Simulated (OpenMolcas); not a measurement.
**Tc⁵⁺: multiconfigurational calculation**

Tc⁵⁺. Computed at this level: state-averaged SS-CASPT2, IPEA shift 0.25, imaginary shift 0.1 hartree, active space 2 electrons in the shell 4d, basis ANO-RCC-VQZP, DKH2 scalar Hamiltonian, spin-orbit coupling by RASSI with atomic mean-field integrals (OpenMolcas).

Input:
```
&GATEWAY
Coord
1

Tc 0.0 0.0 0.0
Basis=ANO-RCC-VQZP
Group=XYZ
NoMove
AngMom=0.0 0.0 0.0
AMFI
&SEWARD
&RASSCF
FileOrb=start.orb
Symmetry=1
Spin=3
nActEl=2 0 0
Inactive=9 9
Ras2=5 0
CIRoot=10 10 1
SDav=10
CIMx=300
Iter=120 100
PrWF=0.3
OrbListing=Nothing
MaxOrb=0
Atom
>>> COPY $Project.JobIph JOB001
&RASSCF
FileOrb=start.orb
Symmetry=1
Spin=1
nActEl=2 0 0
Inactive=9 9
Ras2=5 0
CIRoot=15 15 1
SDav=15
CIMx=300
Iter=120 100
PrWF=0.3
OrbListing=Nothing
MaxOrb=0
Atom
>>> COPY $Project.JobIph JOB002
&RASSI
NrOfJobIphs=2 10 15
1 2 3 4 5 6 7 8 9 10
1 2 3 4 5 6 7 8 9 10 11 12 13 14 15
IphNames
JOB001
JOB002
EJob
SpinOrbit
DIPRint=1.0
SOCoupling=1000.0
Subsets=2
MEES
Property=10
'ANGMOM' 1 'ANGMOM' 2 'ANGMOM' 3 'MLTPL  1' 1 'MLTPL  1' 2 'MLTPL  1' 3
'AMFI' 1 'AMFI' 2 'AMFI' 3 'MLTPL  2' 6
SOProperty=3
'ANGMOM' 1 'ANGMOM' 2 'ANGMOM' 3
>>> COPY JOB001 $Project.JobIph
&CASPT2
Multistate=10 1 2 3 4 5 6 7 8 9 10
Frozen=9 9
IPEA=0.25
Imaginary=0.1
MaxIter=60
WThr=0.0 0.3 0.05
PrWF=0.5
NoMix
>>> COPY JOB002 $Project.JobIph
&CASPT2
Multistate=15 1 2 3 4 5 6 7 8 9 10 11 12 13 14 15
Frozen=9 9
IPEA=0.25
Imaginary=0.1
MaxIter=60
WThr=0.0 0.3 0.05
PrWF=0.5
NoMix
```

The file start.orb holds starting orbitals from an earlier step. A driver script formed the levels outside the program, from RASSI's spin-orbit matrix and the CASPT2 energies (for multi-state variants, the effective Hamiltonian), averaged over the components of each term or state. The log and the time are those of the CASPT2 step.

Hardware: 1 CPU thread, shared host.

The program's output (extracts):
```
--- CASPT2 ---
Orbital specifications:
      -----------------------

      Symmetry species                           1   2
                                                ag  au
      Frozen orbitals                            9   9
      Inactive orbitals                          0   0
      Active orbitals                            5   0
      Secondary orbitals                        37  44
      Deleted orbitals                           0   0
      Number of basis functions                 51  53
Type of calculation                        MS-CASPT2
      Fock operator                              state-specific
      IPEA shift                                 0.25
      Real shift                                 0.00
      Imaginary shift                            0.10
      The input orbitals will be transformed to quasi-canonical
Reference energy:       -4277.0900904952
      E2 (Non-variational):      -0.0054301788
      Shift correction:          -0.0000032505
      E2 (Variational):          -0.0054334293
      Total energy:           -4277.0955239245
      Residual norm:              0.0000000842
      Reference weight:           0.99876
      Contributions to the CASPT2 correlation energy
      Active & Virtual Only:         -0.0054301788
      One Inactive Excited:           0.0000000000
      Two Inactive Excited:           0.0000000000
Reference energy:       -4277.0900904952
      E2 (Non-variational):      -0.0054254893
      Shift correction:          -0.0000032396
      E2 (Variational):          -0.0054287289
      Total energy:           -4277.0955192240
      Residual norm:              0.0000000812
      Reference weight:           0.99877
      Contributions to the CASPT2 correlation energy
      Active & Virtual Only:         -0.0054254893
      One Inactive Excited:           0.0000000000
      Two Inactive Excited:           0.0000000000
::    CASPT2 Root  1     Total energy:  -4277.09552392
::    CASPT2 Root  2     Total energy:  -4277.09551922
::    CASPT2 Root  3     Total energy:  -4277.09557178
::    CASPT2 Root  4     Total energy:  -4277.09569068
::    CASPT2 Root  5     Total energy:  -4277.09547780
::    CASPT2 Root  6     Total energy:  -4277.09573466
::    CASPT2 Root  7     Total energy:  -4277.09560914
::    CASPT2 Root  8     Total energy:  -4277.03743893
::    CASPT2 Root  9     Total energy:  -4277.03743893
::    CASPT2 Root 10     Total energy:  -4277.03743893
::    MS-CASPT2 Root  1     Total energy:  -4277.09573482
::    MS-CASPT2 Root  2     Total energy:  -4277.09569086
::    MS-CASPT2 Root  3     Total energy:  -4277.09560909
::    MS-CASPT2 Root  4     Total energy:  -4277.09557175
::    MS-CASPT2 Root  5     Total energy:  -4277.09552434
::    MS-CASPT2 Root  6     Total energy:  -4277.09551861
::    MS-CASPT2 Root  7     Total energy:  -4277.09547775
::    MS-CASPT2 Root  8     Total energy:  -4277.03743892
::    MS-CASPT2 Root  9     Total energy:  -4277.03743892
::    MS-CASPT2 Root 10     Total energy:  -4277.03743892
--- CASPT2 ---
Orbital specifications:
      -----------------------

      Symmetry species                           1   2
                                                ag  au
      Frozen orbitals                            9   9
      Inactive orbitals                          0   0
      Active orbitals                            5   0
      Secondary orbitals                        37  44
      Deleted orbitals                           0   0
      Number of basis functions                 51  53
Type of calculation                        MS-CASPT2
      Fock operator                              state-specific
      IPEA shift                                 0.25
      Real shift                                 0.00
      Imaginary shift                            0.10
      The input orbitals will be transformed to quasi-canonical
Reference energy:       -4277.0323351760
      E2 (Non-variational):      -0.0169990711
      Shift correction:          -0.0000332012
      E2 (Variational):          -0.0170322723
      Total energy:           -4277.0493674483
      Residual norm:              0.0000001692
      Reference weight:           0.99481
      Contributions to the CASPT2 correlation energy
      Active & Virtual Only:         -0.0169990711
      One Inactive Excited:           0.0000000000
      Two Inactive Excited:           0.0000000000
Reference energy:       -4277.0323351760
      E2 (Non-variational):      -0.0169991040
      Shift correction:          -0.0000332025
      E2 (Variational):          -0.0170323064
      Total energy:           -4277.0493674825
      Residual norm:              0.0000001724
      Reference weight:           0.99481
      Contributions to the CASPT2 correlation energy
      Active & Virtual Only:         -0.0169991040
      One Inactive Excited:           0.0000000000
      Two Inactive Excited:           0.0000000000
::    CASPT2 Root  1     Total energy:  -4277.04936745
::    CASPT2 Root  2     Total energy:  -4277.04936748
::    CASPT2 Root  3     Total energy:  -4277.04936753
::    CASPT2 Root  4     Total energy:  -4277.04936748
::    CASPT2 Root  5     Total energy:  -4277.04936753
::    CASPT2 Root  6     Total energy:  -4277.01343535
::    CASPT2 Root  7     Total energy:  -4277.01341333
::    CASPT2 Root  8     Total energy:  -4277.01350612
::    CASPT2 Root  9     Total energy:  -4277.01351469
::    CASPT2 Root 10     Total energy:  -4277.01336719
::    CASPT2 Root 11     Total energy:  -4277.01326864
::    CASPT2 Root 12     Total energy:  -4277.01346652
::    CASPT2 Root 13     Total energy:  -4277.01339350
::    CASPT2 Root 14     Total energy:  -4277.01345320
::    CASPT2 Root 15     Total energy:  -4276.91815345
::    MS-CASPT2 Root  1     Total energy:  -4277.04936756
::    MS-CASPT2 Root  2     Total energy:  -4277.04936755
::    MS-CASPT2 Root  3     Total energy:  -4277.04936749
::    MS-CASPT2 Root  4     Total energy:  -4277.04936747
::    MS-CASPT2 Root  5     Total energy:  -4277.04936744
::    MS-CASPT2 Root  6     Total energy:  -4277.01353378
::    MS-CASPT2 Root  7     Total energy:  -4277.01351036
::    MS-CASPT2 Root  8     Total energy:  -4277.01347225
::    MS-CASPT2 Root  9     Total energy:  -4277.01345721
::    MS-CASPT2 Root 10     Total energy:  -4277.01343100
::    MS-CASPT2 Root 11     Total energy:  -4277.01341491
::    MS-CASPT2 Root 12     Total energy:  -4277.01339543
::    MS-CASPT2 Root 13     Total energy:  -4277.01334223
::    MS-CASPT2 Root 14     Total energy:  -4277.01326134
::    MS-CASPT2 Root 15     Total energy:  -4276.91815343
```

Spin-orbit levels, grouped by J and assigned:

| Configuration | Level | E (eV) | LS purity (%) | Landé g |
| --- | --- | --- | --- | --- |
| 4d² | ³F₂ | 0 | 98 | 0.673 |
| 4d² | ³F₃ | 0.2469 | 100 | 1.084 |
| 4d² | ³F₄ | 0.5240 | 100 | 1.249 |
| 4d² | ¹D₂ | 1.516 | 81 | 1.078 |
| 4d² | ³P₀ | 1.722 | 99 | – |
| 4d² | ³P₁ | 1.829 | 100 | 1.501 |
| 4d² | ³P₂ | 2.065 | 83 | 1.417 |
| 4d² | ¹G₄ | 2.565 | 100 | 1.001 |
| 4d² | ¹S₀ | 5.183 | 99 | – |

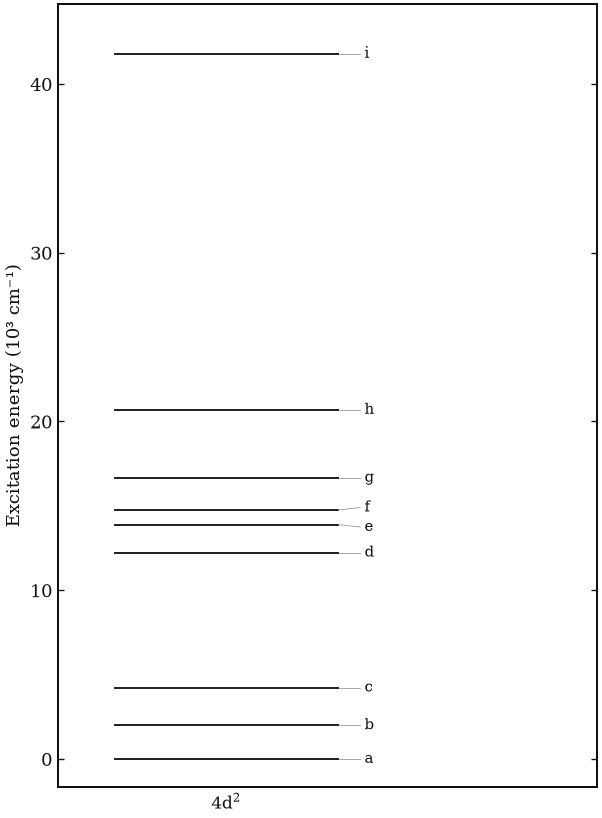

**Figure 1.** The lowest computed levels of Tc⁵⁺ (technetium, Z = 43), 9 of them lettered. a: 4d² ³F₂ at 0; b: 4d² ³F₃ at 1,990 cm⁻¹; c: 4d² ³F₄ at 4,230 cm⁻¹; d: 4d² ¹D₂ at 12,200 cm⁻¹; e: 4d² ³P₀ at 13,900 cm⁻¹; f: 4d² ³P₁ at 14,800 cm⁻¹; g: 4d² ³P₂ at 16,700 cm⁻¹; h: 4d² ¹G₄ at 20,700 cm⁻¹; i: 4d² ¹S₀ at 41,800 cm⁻¹.

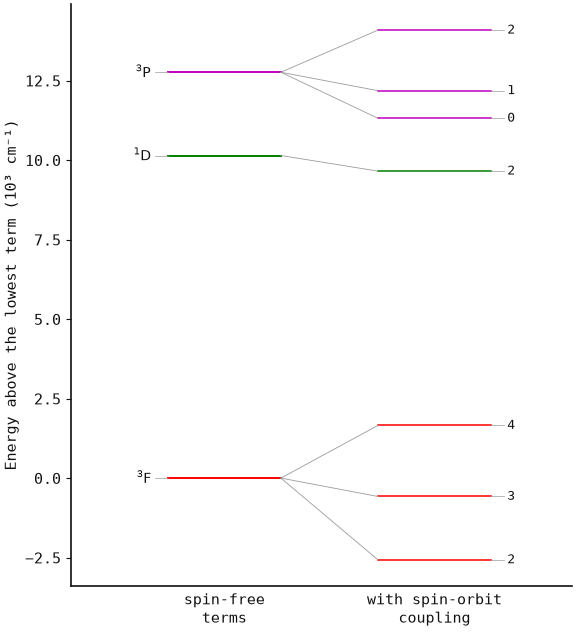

**Figure 2.** Terms of Tc⁵⁺ without and with spin-orbit coupling; numbers at the right are J. ³F (at 0) splits over 4,230 cm⁻¹ into J = 2, 3, 4 from the bottom up (normal); ¹D (at 10,100 cm⁻¹) gives the one level J = 2; ³P (at 12,800 cm⁻¹) splits over 2,770 cm⁻¹ into J = 0, 1, 2 from the bottom up (normal). The ground level lies 2,570 cm⁻¹ below the lowest term.

Key numbers:

| quantity | value |
| --- | --- |
| outcome | converged |
| lowest level | 4d² ³F₂ |
| first excited level | 4d² ³F₃, 1,992 cm⁻¹ |
| energy of the lowest spin-free term | −4277.09559 hartree |
| energy of the lowest spin-orbit level | −4277.10730 hartree |
| CASPT2 correlation energy | −0.0055 hartree |
| largest spread among components of a term | 56.4 cm⁻¹ |
| lowest reference weight | 0.988 |
| wall time | 9.9 s |

Notes:

The components of ³F, which symmetry makes degenerate, are split by 56 cm⁻¹ in CASPT2, and those of 1 more by over 50 cm⁻¹. This is an artefact; the levels of such states rest on averages and are uncertain by about as much. The run is of multi-state type; this report uses its single-state energies. To bear in mind: only configurations of the active space are included.
